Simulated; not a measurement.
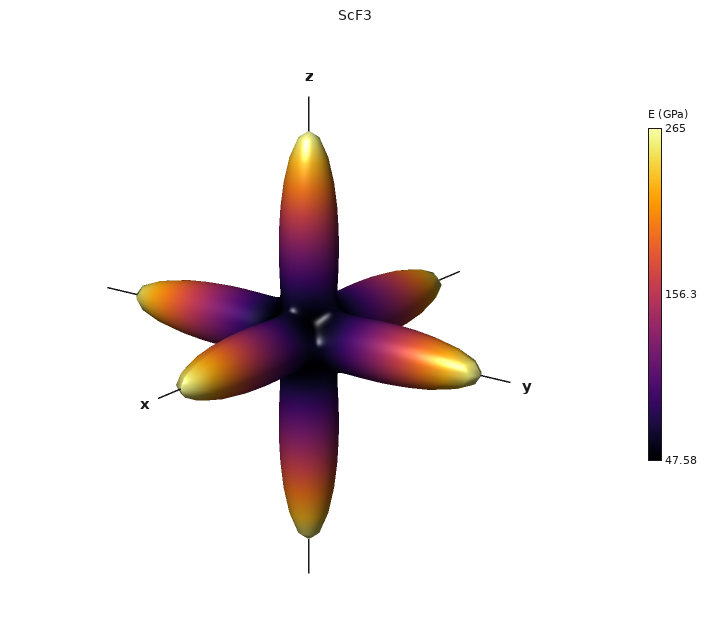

Plotted: Young's modulus as a surface whose radius and colour give its value in each direction for ScF₃, space group Pm-3m (No. 221).

Structure:
```yaml
crystal:
  lattice:
    - [4.01245, 0.00000, 0.00000]
    - [0.00000, 4.01245, 0.00000]
    - [0.00000, 0.00000, 4.01245]
  atoms:
    - { symbol: Sc, position: [0.00000, 0.00000, 0.00000] }
    - { symbol: F, position: [0.00000, 0.00000, 0.50000] }
    - { symbol: F, position: [0.00000, 0.50000, 0.00000] }
    - { symbol: F, position: [0.50000, 0.00000, 0.00000] }
```

Calculation: plane-wave DFT, no spin polarisation; elastic constants in Voigt order on the axes of the given cell. Level: PBE.

k mesh 5×5×5; occupations fixed; potentials built-in PAW; wave cutoff 420 eV; density cutoff 1680 eV; program settings xc grid level 2, xc grid task forces.

### How anisotropic is Young's modulus?

Over all directions E runs from 48 to 265 GPa, a ratio of 5.6, a strong anisotropy.

### What is E along the Cartesian axes and along their diagonal?

E is 265 GPa along x, y and z alike, and 48 GPa along the body diagonal x + y + z.

Keep in mind: cell stressed by over 3 GPa.

Run time: the PBE elastic-constant run behind this (4 atoms in its input) needed 8.6 s of wall time on 2 threads of Intel Xeon at 2.5 GHz (Skylake/Cascade Lake), with a peak memory of 0.38 GiB. Command: `dft run input.yaml --threads 2 --pin off --max-ram 5632MiB --backend cpu --events-out ev --progress --plain --runs-dir out`. The host was shared, so the time is rough. The program was a development build.
